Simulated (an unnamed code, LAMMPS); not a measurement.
# Site preference of a vacancy of Si in amorphous SiO1.7 (154 atoms)

Aim: make a vacancy of Si at several sites of amorphous SiO1.7 (154 atoms), relax each, and compare their energies.

Program: the unnamed code. Level of theory: Kohn-Sham DFT, r2SCAN, PAW (set soft_1), plane waves. Results are calculated unless marked as measured.

## (1) Set-up

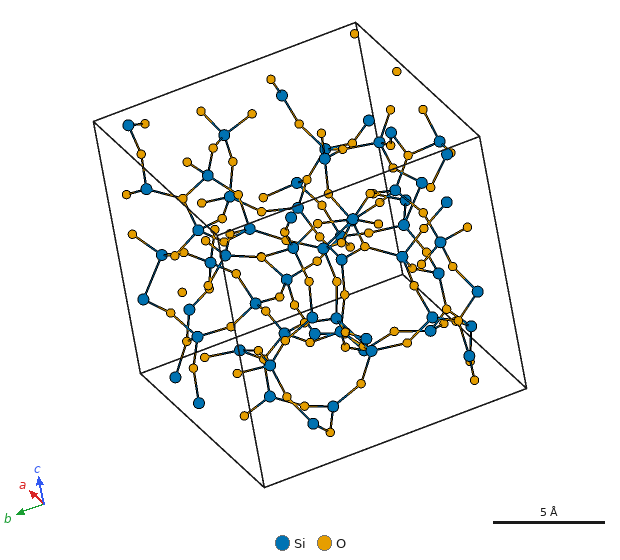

The cell as given, from a free direction (silicon blue, oxygen orange). Bonds to atoms that aren't drawn are left out. Some periodic images of atoms are drawn too.

The cell holds 154 atoms: 57 Si and 97 O. Its edges and angles: a = 13.312 Å, b = 13.312 Å, c = 13.312 Å, α = 90.0°, β = 90.0°, γ = 90.0°. 154 atoms (57 Si, 97 O) placed at random at 2.22 g/cm³, melted at 5000 K for 10 ps at fixed volume with the Tersoff Si-O potential (Munetoh et al., Comput. Mater. Sci. 39, 334 (2007)). Quenched from 5000 K to 100 K at 10 K/ps and fixed volume, held 5 ps.

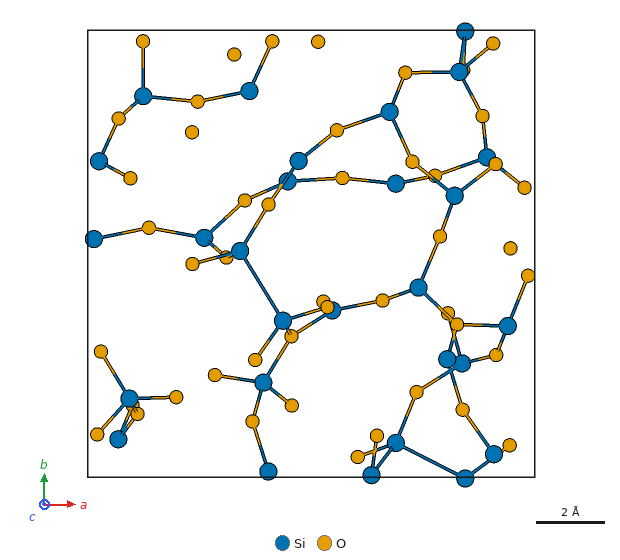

A slice 6 Å thick through the middle of the cell. Bonds to atoms that aren't drawn are left out.

Limits known from the start: The quench rate of 10 K/ps is many orders above laboratory rates, so the cell is likely richer in defects and strain than a real sample. The network of bonds at the start is that of the classical potential that made the cell, and needn't be the one that DFT or experiment would give. Only the Γ point is sampled, in a cell whose shortest periodic width is 13 Å.

## (2) Single point at the start

A single point comes first, to see the forces before anything moves.

Contents of input.yaml:

```yaml
crystal:
  lattice:
    - [13.3125, 0.0, 0.0]
    - [0.0, 13.3125, 0.0]
    - [0.0, 0.0, 13.3125]
  atoms:
    - { symbol: Si, position: [0.4721, 0.7075, 0.69786] }
    - { symbol: Si, position: [0.06875, 0.08483, 0.38641] }
    - { symbol: Si, position: [0.40428, 0.01275, 0.56107] }
    - { symbol: Si, position: [0.67565, 0.81718, 0.64343] }
    - { symbol: Si, position: [0.90894, 0.05138, 0.67224] }
    - { symbol: Si, position: [0.36188, 0.86367, 0.32726] }
    - { symbol: Si, position: [0.99796, 0.78395, 0.16944] }
    - { symbol: Si, position: [0.3412, 0.50596, 0.59984] }
    - { symbol: Si, position: [0.74011, 0.42398, 0.54862] }
    - { symbol: Si, position: [0.12438, 0.85234, 0.3707] }
    - { symbol: Si, position: [0.44767, 0.66184, 0.27649] }
    - { symbol: Si, position: [0.51896, 0.11392, 0.03883] }
    - { symbol: Si, position: [0.1518, 0.68225, 0.75749] }
    - { symbol: Si, position: [0.33714, 0.79655, 0.12884] }
    - { symbol: Si, position: [0.03277, 0.11566, 0.95976] }
    - { symbol: Si, position: [0.09338, 0.17566, 0.60693] }
    - { symbol: Si, position: [0.64038, 0.12629, 0.73668] }
    - { symbol: Si, position: [0.82332, 0.60768, 0.87156] }
    - { symbol: Si, position: [0.54717, 0.37302, 0.41019] }
    - { symbol: Si, position: [0.59817, 0.33468, 0.01226] }
    - { symbol: Si, position: [0.02554, 0.7067, 0.54778] }
    - { symbol: Si, position: [0.8211, 0.62955, 0.63674] }
    - { symbol: Si, position: [0.83133, 0.90646, 0.50991] }
    - { symbol: Si, position: [0.01421, 0.17719, 0.19234] }
    - { symbol: Si, position: [0.76165, 0.94321, 0.81725] }
    - { symbol: Si, position: [0.32154, 0.03827, 0.11625] }
    - { symbol: Si, position: [0.82351, 0.41745, 0.00845] }
    - { symbol: Si, position: [0.2827, 0.23267, 0.74998] }
    - { symbol: Si, position: [0.89319, 0.71554, 0.37613] }
    - { symbol: Si, position: [0.47982, 0.44904, 0.18548] }
    - { symbol: Si, position: [0.8976, 0.91537, 0.99794] }
    - { symbol: Si, position: [0.16398, 0.64087, 0.10624] }
    [... 116 atom lines left out ...]
    - { symbol: O, position: [0.37494, 0.26224, 0.67146] }
    - { symbol: O, position: [0.5576, 0.776, 0.63428] }
    - { symbol: O, position: [0.25679, 0.11308, 0.19553] }
    - { symbol: O, position: [0.91265, 0.70031, 0.59821] }
    - { symbol: O, position: [0.73365, 0.68856, 0.89265] }
    - { symbol: O, position: [0.8061, 0.3666, 0.28444] }
kpoints:
  mp_grid: { grid: [1, 1, 1] }
hamiltonian:
  xc: r2scan
  pseudopotentials: { kind: paw, paw: { folder: soft_1 } }
scf:
  occupations: { method: fermi_dirac, width: 0.05 }
output:
  forces: true
```

Command:

```sh
> dft run input.yaml --threads 4 --pin off --max-ram 15872MiB --backend cpu --events-out ev --progress --plain --runs-dir out
```

Numbers of over 12 decimals in the logs are rounded to 6 here.

The program printed:

```text
[...]
Pseudopotentials: kind: paw
Pseudopotential: Si, paw, valence charge 4, recommended cutoff 500 eV (meta_gga), soft_1/Si.paw
Pseudopotential: O, paw, valence charge 6, recommended cutoff 500 eV (meta_gga), soft_1/O.paw
[...]
Crystal: 154 atoms, lattice volume = 2359.277 Å³
Basis set: ecut = 500 eV, 60005 PW (Γ), exchange–correlation on 400×400×400 points (64 copies of the dense FFT grid, shifted against one another)
Bands: 559, of which v1, the nominal top of the filled ones, is band 405 counted from 1 (404 counted from 0)
Symmetry: 1 space group operations
Space group: P1 (ITA 1), of the structure as read, at distance tolerance 1.3e-4 Å
k-points: 1
[...]
Initial density: superposition of atomic densities (chi_scale 0.1, normalization cell, long waves kept (reshape's long-wave potential 0.57 eV rms))
Initial wavefunctions: pseudopotential atomic-orbital guess
[...]
SCF iter   1: F=—  HF=-91732.011366 eV  |F-HF|=—  |Δ(HF+E_count)|=         —  Δρ=1.06e-1  dr2=3.15e2  dr2_τ=2.83e1  ethr=3.10e-3  ⟨swp⟩=7.0  Hψ=2536  notcnv=0  defer=112
preconditioner: auto → LDOS  [insulator: Δε(μ)=0.219 eV  Ē_g=13.386 eV  σ=0.050 eV  W_gap=0.80  n_scr=460 (ndim 8)  ℏωp=19.0 eV  f_vac=0.139  D(μ)=7.74/eV (n_scr^D=18)  ε∞_Penn≈3.0  β→1.0]
SCF iter   2: F=—  HF=-91827.886207 eV  |F-HF|=—  |Δ(HF+E_count)|=    9.59e1  Δρ=1.60e-1  dr2=7.94e2  dr2_τ=3.67e1  ethr=3.10e-3  ⟨swp⟩=8.0  Hψ=1922  notcnv=0  defer=129  recentre
SCF iter   3: F=—  HF=-91674.921792 eV  |F-HF|=—  |Δ(HF+E_count)|=    1.53e2  Δρ=2.58e-2  dr2=3.20e1  dr2_τ=5.10e-1  ethr=3.10e-3  ⟨swp⟩=4.0  Hψ=1422  notcnv=0  defer=129
SCF iter   4: F=—  HF=-91671.689073 eV  |F-HF|=—  |Δ(HF+E_count)|=    3.23e0  Δρ=8.21e-3  dr2=2.90e0  dr2_τ=9.14e-2  ethr=3.10e-3  ⟨swp⟩=4.0  Hψ=904  notcnv=0  defer=41
automatic band count: iteration 4 solves 469 bands in place of 559: the levels show a gap, and the empty bands left out lie too high to hold charge; the band table lists the bands solved (type scf.n_extra_bands for more)
SCF iter   5: F=—  HF=-91671.612342 eV  |F-HF|=—  |Δ(HF+E_count)|=   7.67e-2  Δρ=3.04e-3  dr2=5.70e-1  dr2_τ=1.23e-2  ethr=3.58e-4  ⟨swp⟩=8.0  Hψ=1822  notcnv=0  defer=125
automatic band count: iteration 5 solves 559 bands in place of 469: the levels no longer show a gap clear of their residuals, so the SCF keeps every band
SCF iter   6: F=—  HF=-91671.623148 eV  |F-HF|=—  |Δ(HF+E_count)|=   1.08e-2  Δρ=2.26e-3  dr2=3.17e-1  dr2_τ=3.27e-3  ethr=7.04e-5  ⟨swp⟩=2.0  Hψ=680  notcnv=0  defer=125
SCF iter   7: F=—  HF=-91671.610070 eV  |F-HF|=—  |Δ(HF+E_count)|=   1.31e-2  Δρ=1.30e-3  dr2=9.35e-2  dr2_τ=1.16e-3  ethr=3.91e-5  ⟨swp⟩=2.0  Hψ=448  notcnv=0  defer=125
[...]
SCF iter  18: F=—  HF=-91671.600340 eV  |F-HF|=—  |Δ(HF+E_count)|=   3.65e-8  Δρ=1.89e-6  dr2=1.97e-7  dr2_τ=2.09e-9  ethr=7.61e-11  ⟨swp⟩=2.0  Hψ=452  notcnv=0  defer=125
SCF iter  19: F=-91671.600340 eV  HF=-91671.600340 eV  |F-HF|=3.56e-8  |Δ(HF+E_count)|=   5.92e-9  Δρ=1.20e-6  dr2=7.47e-8  dr2_τ=1.05e-9  ethr=1.23e-11  ⟨swp⟩=4.0  Hψ=1655  notcnv=0
SCF 1 converged in 19 iterations: F = -91671.600340 eV  dr2 = 7.47e-8
[...]
SCF converged after 19 iterations
Free energy (F): -91671.600340 eV
Harris-Foulkes:  -91671.600340 eV  (|F-HF|=3.56e-8)
Internal energy: -91671.385695 eV  (E = F + TS)
E sigma→0 (E₀):  -91671.493018 eV
Entropy (-TS):   -0.214645 eV (-1.394 meV/atom)
Fermi energy:    6.423308 eV
--- Per-component energies (eV) ---
[...]
Σ components = -91671.600340   (vs F -91671.600340, Δ=0.00e0)
--- Forces (eV/Å), atoms counted from 1 ---
  atom   1  Si    -0.17350636     2.31043466    -0.02961807
  atom   2  Si    -0.49248398    -2.07722932     2.06982110
  atom   3  Si    -1.20331836    -0.14667758    -0.20779085
  atom   4  Si    -2.26157621    -4.32982759    -0.30669425
[...]
atom 154  O      0.16017435    -0.07990793     0.37778466
  max |Σ_I F_I| component: 6.45e-5 eV/Å
```

Run time: 67 s. Hardware: 4 threads of Intel Xeon 6975P-C (Granite Rapids), shared host; peak memory 6.8 GiB; 4.3 min of CPU time.

The column dr2 measures how far the density is from self-consistency, as an energy; F and HF (Harris–Foulkes) agree once it is small.

The r.m.s. force at the start is 1.4 eV/Å.

## (3) Relaxation

With the cell held, the atoms are moved downhill towards a nearby minimum.

Contents of input.yaml:

```yaml
crystal:
  lattice:
    - [13.3125, 0.0, 0.0]
    - [0.0, 13.3125, 0.0]
    - [0.0, 0.0, 13.3125]
  atoms:
    [... the 154 atom lines of step 2 ...]
kpoints:
  mp_grid: { grid: [1, 1, 1] }
hamiltonian:
  xc: r2scan
  pseudopotentials: { kind: paw, paw: { folder: soft_1 } }
scf:
  occupations: { method: fermi_dirac, width: 0.05 }
output:
  forces: true
relax:
  f_tol: 0.05
  max_steps: 120
```

The program printed:

```text
[...]
Crystal: 154 atoms, lattice volume = 2359.277 Å³
Basis set: ecut = 500 eV, 60005 PW (Γ), exchange–correlation on 400×400×400 points (64 copies of the dense FFT grid, shifted against one another)
Bands: 559, of which v1, the nominal top of the filled ones, is band 405 counted from 1 (404 counted from 0)
Symmetry: 1 space group operations
[...]
k-points: 1
[...]
SCF iter   1: F=—  HF=-91732.011366 eV  |F-HF|=—  |Δ(HF+E_count)|=         —  Δρ=1.06e-1  dr2=3.15e2  dr2_τ=2.83e1  ethr=3.10e-3  ⟨swp⟩=7.0  Hψ=2536  notcnv=0  defer=112
[...]
SCF iter   7: F=—  HF=-91671.610067 eV  |F-HF|=—  |Δ(HF+E_count)|=   1.31e-2  Δρ=1.30e-3  dr2=9.35e-2  dr2_τ=1.16e-3  ethr=3.91e-5  ⟨swp⟩=2.0  Hψ=448  notcnv=0  defer=125
[...]
SCF iter  13: F=—  HF=-91671.600343 eV  |F-HF|=—  |Δ(HF+E_count)|=   8.65e-6  Δρ=3.93e-5  dr2=8.67e-5  dr2_τ=1.10e-6  ethr=4.12e-8  ⟨swp⟩=2.0  Hψ=640  notcnv=0  defer=125
SCF iter  14: F=-91671.600326 eV  HF=-91671.600341 eV  |F-HF|=1.44e-5  |Δ(HF+E_count)|=   2.16e-6  Δρ=1.94e-5  dr2=2.33e-5  dr2_τ=3.45e-7  ethr=7.72e-9  ⟨swp⟩=4.0  Hψ=1578  notcnv=0
SCF 1 converged in 14 iterations: F = -91671.600326 eV  dr2 = 2.33e-5
[...]
relax step   1: F+E_penalty+E_count = -91671.60032642 eV  Δ(F+E_penalty+E_count) = +0.000e0 eV  max|allowed force component| = 7.014e0 eV/Å  Δτ_max = 0.0000 Å  (14 SCF iters, dr2 threshold 6.25e-5 eV, accepted)
[... from here on, the SCF cycles and remarks between the steps are left out ...]
relax step   2: F+E_penalty+E_count = -91682.63289228 eV  Δ(F+E_penalty+E_count) = -1.103e1 eV  max|allowed force component| = 5.259e0 eV/Å  Δτ_max = 0.1947 Å  (10 SCF iters, dr2 threshold 1.00e-4 eV, accepted)
relax step   3: F+E_penalty+E_count = -91692.51134550 eV  Δ(F+E_penalty+E_count) = -9.878e0 eV  max|allowed force component| = 4.109e0 eV/Å  Δτ_max = 0.1937 Å  (9 SCF iters, dr2 threshold 1.00e-4 eV, accepted)
relax step   4: F+E_penalty+E_count = -91697.49960198 eV  Δ(F+E_penalty+E_count) = -4.988e0 eV  max|allowed force component| = 3.123e0 eV/Å  Δτ_max = 0.1958 Å  (8 SCF iters, dr2 threshold 1.00e-4 eV, accepted)
relax step   5: F+E_penalty+E_count = -91701.50773010 eV  Δ(F+E_penalty+E_count) = -4.008e0 eV  max|allowed force component| = 2.943e0 eV/Å  Δτ_max = 0.1989 Å  (8 SCF iters, dr2 threshold 1.00e-4 eV, accepted)
relax step   6: F+E_penalty+E_count = -91704.01250450 eV  Δ(F+E_penalty+E_count) = -2.505e0 eV  max|allowed force component| = 1.493e0 eV/Å  Δτ_max = 0.1966 Å  (8 SCF iters, dr2 threshold 1.00e-4 eV, accepted)
relax step   7: F+E_penalty+E_count = -91706.48923814 eV  Δ(F+E_penalty+E_count) = -2.477e0 eV  max|allowed force component| = 1.280e0 eV/Å  Δτ_max = 0.1966 Å  (8 SCF iters, dr2 threshold 1.00e-4 eV, accepted)
relax step   8: F+E_penalty+E_count = -91709.32080173 eV  Δ(F+E_penalty+E_count) = -2.832e0 eV  max|allowed force component| = 2.636e0 eV/Å  Δτ_max = 0.1935 Å  (8 SCF iters, dr2 threshold 1.00e-4 eV, accepted)
relax step   9: F+E_penalty+E_count = -91711.87503865 eV  Δ(F+E_penalty+E_count) = -2.554e0 eV  max|allowed force component| = 2.451e0 eV/Å  Δτ_max = 0.1998 Å  (7 SCF iters, dr2 threshold 1.00e-4 eV, accepted)
relax step  10: F+E_penalty+E_count = -91713.95104826 eV  Δ(F+E_penalty+E_count) = -2.076e0 eV  max|allowed force component| = 1.218e0 eV/Å  Δτ_max = 0.1992 Å  (7 SCF iters, dr2 threshold 1.00e-4 eV, accepted)
relax step  11: F+E_penalty+E_count = -91715.18629500 eV  Δ(F+E_penalty+E_count) = -1.235e0 eV  max|allowed force component| = 2.376e0 eV/Å  Δτ_max = 0.1979 Å  (7 SCF iters, dr2 threshold 1.00e-4 eV, accepted)
relax step  12: F+E_penalty+E_count = -91716.14401801 eV  Δ(F+E_penalty+E_count) = -9.577e-1 eV  max|allowed force component| = 1.421e0 eV/Å  Δτ_max = 0.2000 Å  (7 SCF iters, dr2 threshold 1.00e-4 eV, accepted)
relax step  13: F+E_penalty+E_count = -91716.76990851 eV  Δ(F+E_penalty+E_count) = -6.259e-1 eV  max|allowed force component| = 7.961e-1 eV/Å  Δτ_max = 0.1960 Å  (7 SCF iters, dr2 threshold 1.00e-4 eV, accepted)
relax step  14: F+E_penalty+E_count = -91717.45554779 eV  Δ(F+E_penalty+E_count) = -6.856e-1 eV  max|allowed force component| = 7.947e-1 eV/Å  Δτ_max = 0.2000 Å  (7 SCF iters, dr2 threshold 1.00e-4 eV, accepted)
relax step  15: F+E_penalty+E_count = -91717.96765111 eV  Δ(F+E_penalty+E_count) = -5.121e-1 eV  max|allowed force component| = 5.444e-1 eV/Å  Δτ_max = 0.1968 Å  (8 SCF iters, dr2 threshold 1.00e-4 eV, accepted)
relax step  16: F+E_penalty+E_count = -91718.39963039 eV  Δ(F+E_penalty+E_count) = -4.320e-1 eV  max|allowed force component| = 6.921e-1 eV/Å  Δτ_max = 0.1967 Å  (9 SCF iters, dr2 threshold 1.00e-4 eV, accepted)
relax step  17: F+E_penalty+E_count = -91718.75221909 eV  Δ(F+E_penalty+E_count) = -3.526e-1 eV  max|allowed force component| = 4.475e-1 eV/Å  Δτ_max = 0.1950 Å  (11 SCF iters, dr2 threshold 1.00e-4 eV, accepted)
relax step  18: F+E_penalty+E_count = -91719.05425933 eV  Δ(F+E_penalty+E_count) = -3.020e-1 eV  max|allowed force component| = 3.349e-1 eV/Å  Δτ_max = 0.1957 Å  (11 SCF iters, dr2 threshold 8.37e-5 eV, accepted)
relax step  19: F+E_penalty+E_count = -91719.28684149 eV  Δ(F+E_penalty+E_count) = -2.326e-1 eV  max|allowed force component| = 4.976e-1 eV/Å  Δτ_max = 0.1993 Å  (11 SCF iters, dr2 threshold 4.69e-5 eV, accepted)
relax step  20: F+E_penalty+E_count = -91719.45636571 eV  Δ(F+E_penalty+E_count) = -1.695e-1 eV  max|allowed force component| = 3.650e-1 eV/Å  Δτ_max = 0.1947 Å  (9 SCF iters, dr2 threshold 1.00e-4 eV, accepted)
relax step  21: F+E_penalty+E_count = -91719.58965782 eV  Δ(F+E_penalty+E_count) = -1.333e-1 eV  max|allowed force component| = 2.451e-1 eV/Å  Δτ_max = 0.0968 Å  (10 SCF iters, dr2 threshold 7.17e-5 eV, accepted)
relax step  22: F+E_penalty+E_count = -91719.69085805 eV  Δ(F+E_penalty+E_count) = -1.012e-1 eV  max|allowed force component| = 2.179e-1 eV/Å  Δτ_max = 0.1068 Å  (12 SCF iters, dr2 threshold 2.71e-5 eV, accepted)
relax step  23: F+E_penalty+E_count = -91719.74219695 eV  Δ(F+E_penalty+E_count) = -5.134e-2 eV  max|allowed force component| = 1.521e-1 eV/Å  Δτ_max = 0.0865 Å  (11 SCF iters, dr2 threshold 2.14e-5 eV, accepted)
relax step  24: F+E_penalty+E_count = -91719.77640899 eV  Δ(F+E_penalty+E_count) = -3.421e-2 eV  max|allowed force component| = 2.226e-1 eV/Å  Δτ_max = 0.0394 Å  (12 SCF iters, dr2 threshold 1.13e-5 eV, accepted)
relax step  25: F+E_penalty+E_count = -91719.80314654 eV  Δ(F+E_penalty+E_count) = -2.674e-2 eV  max|allowed force component| = 1.492e-1 eV/Å  Δτ_max = 0.0503 Å  (8 SCF iters, dr2 threshold 2.41e-5 eV, accepted)
relax step  26: F+E_penalty+E_count = -91719.82491124 eV  Δ(F+E_penalty+E_count) = -2.176e-2 eV  max|allowed force component| = 1.592e-1 eV/Å  Δτ_max = 0.0571 Å  (10 SCF iters, dr2 threshold 1.00e-5 eV, accepted)
relax step  27: F+E_penalty+E_count = -91719.84083785 eV  Δ(F+E_penalty+E_count) = -1.593e-2 eV  max|allowed force component| = 1.374e-1 eV/Å  Δτ_max = 0.0444 Å  (11 SCF iters, dr2 threshold 1.14e-5 eV, accepted)
relax step  28: F+E_penalty+E_count = -91719.85453082 eV  Δ(F+E_penalty+E_count) = -1.369e-2 eV  max|allowed force component| = 1.192e-1 eV/Å  Δτ_max = 0.0298 Å  (11 SCF iters, dr2 threshold 1.41e-5 eV, accepted)
relax step  29: F+E_penalty+E_count = -91719.86915047 eV  Δ(F+E_penalty+E_count) = -1.462e-2 eV  max|allowed force component| = 1.068e-1 eV/Å  Δτ_max = 0.0541 Å  (12 SCF iters, dr2 threshold 1.06e-5 eV, accepted)
relax step  30: F+E_penalty+E_count = -91719.88117116 eV  Δ(F+E_penalty+E_count) = -1.202e-2 eV  max|allowed force component| = 7.882e-2 eV/Å  Δτ_max = 0.0627 Å  (11 SCF iters, dr2 threshold 8.59e-6 eV, accepted)
relax step  31: F+E_penalty+E_count = -91719.88895704 eV  Δ(F+E_penalty+E_count) = -7.786e-3 eV  max|allowed force component| = 1.135e-1 eV/Å  Δτ_max = 0.0791 Å  (14 SCF iters, dr2 threshold 3.38e-6 eV, accepted)
relax step  32: F+E_penalty+E_count = -91719.89380733 eV  Δ(F+E_penalty+E_count) = -4.850e-3 eV  max|allowed force component| = 7.788e-2 eV/Å  Δτ_max = 0.0135 Å  (8 SCF iters, dr2 threshold 7.01e-6 eV, accepted)
relax step  33: F+E_penalty+E_count = -91719.89673790 eV  Δ(F+E_penalty+E_count) = -2.931e-3 eV  max|allowed force component| = 3.489e-2 eV/Å  Δτ_max = 0.0092 Å  (9 SCF iters, dr2 threshold 2.86e-6 eV, accepted)
relax step  34: F+E_penalty+E_count = -91719.89673869 eV  Δ(F+E_penalty+E_count) = -7.894e-7 eV  max|allowed force component| = 3.496e-2 eV/Å  Δτ_max = 0.0000 Å  (6 SCF iters, accepted)
[...]
SCF iter   2: F=-91719.896739 eV  HF=-91719.896739 eV  |F-HF|=6.11e-8  |Δ(HF+E_count)|=   9.52e-9  Δρ=1.64e-6  dr2=7.69e-8  dr2_τ=3.35e-9  ethr=6.80e-12  ⟨swp⟩=5.0  Hψ=1869  notcnv=0
SCF 35 converged in 2 iterations: F = -91719.896739 eV  dr2 = 7.69e-8
SCF converged after 2 iterations
Free energy (F): -91719.896739 eV
[...]
Internal energy: -91719.752739 eV  (E = F + TS)
E sigma→0 (E₀):  -91719.824739 eV
Entropy (-TS):   -0.144000 eV (-0.935 meV/atom)
Fermi energy:    4.941508 eV
[...]
Σ components = -91719.896739   (vs F -91719.896739, Δ=0.00e0)
--- Forces (eV/Å), atoms counted from 1 ---
  atom   1  Si     0.00281858    -0.01259051     0.00687248
  atom   2  Si    -0.01764116     0.01273728    -0.00253750
  atom   3  Si     0.00041994     0.00441773     0.00638273
  atom   4  Si    -0.00360545    -0.02085960    -0.00231175
[...]
atom 154  O      0.00131246    -0.00828557    -0.00570766
  max |Σ_I F_I| component: 7.60e-5 eV/Å
--- Relaxed structure (34 steps of the walk, 34 accepted, 0 SCFs on fresh bases) ---
  F+E_penalty+E_count = -91719.89673869 eV   max|allowed force component| = 3.496e-2 eV/Å
  atoms:
    - { symbol: Si, position: [0.458411, 0.694798, 0.698949] }
    - { symbol: Si, position: [0.063153, 0.066894, 0.378738] }
    - { symbol: Si, position: [0.385938, -0.029394, 0.547124] }
    - { symbol: Si, position: [0.643383, 0.797487, 0.637197] }
[...]
- { symbol: O, position: [0.805344, 0.376519, 0.271469] }
```

The job ended after 21 min (4 threads; peak memory 6.8 GiB; 82 min of CPU time).

The relaxation converged after 34 steps, 48.3 eV below its start, with a largest force component of 0.035 eV/Å.

(Part 1 of 3 ends here.)

[Logs are printed without paths, hosts, clocks, repeated set-up lines and the standing remarks that a program may print on its own settings, such as how far it seeks lower states.]

[Hosts, paths, dates, database ids (printed as entryN), source tags and the programs' standing remarks are cut or masked in the printed files.]
